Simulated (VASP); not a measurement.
# HfO₂ seen along its three axes

HfO₂, tetragonal, space group P4₂/nmc (No. 137), with a = 3.589 Å and c = 5.230 Å. Cell and atoms were relaxed with PBE in VASP.

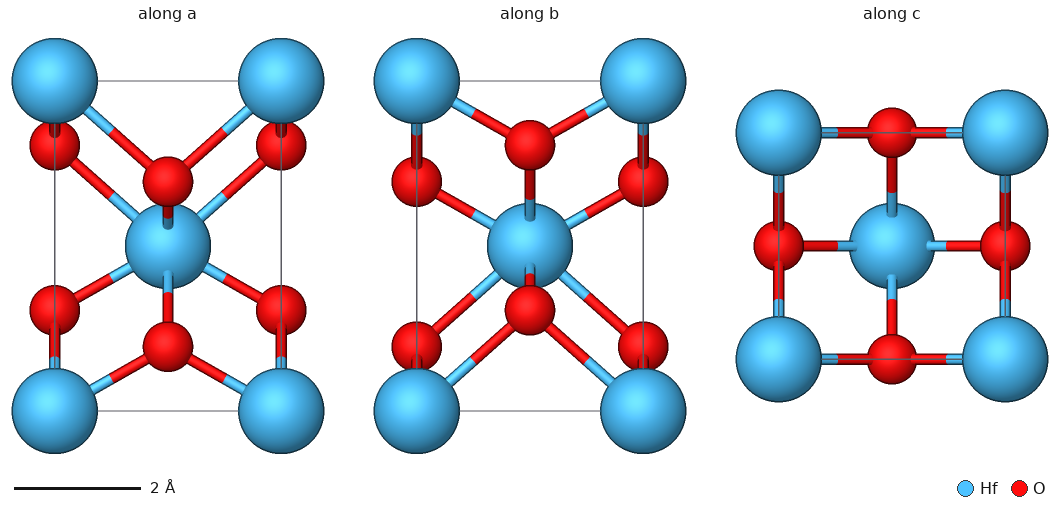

Down c the outline of the cell is a square, 3.59 Å on a side. The other two views show the cell's height c = 5.23 Å.

Atoms that lie behind one another merge in such a view: the 17 balls drawn show at 11 places down a, 11 places down b and 9 places down c.

Pure HfO₂ takes this form only at high temperature.

The run (VASP, cell relaxation, PBE, HfO2, 6 atoms, k-mesh 6×6×4, cutoff 520 eV) took 41 s on 4 MPI ranks of AMD EPYC 9R45 (Zen 5), shared host.
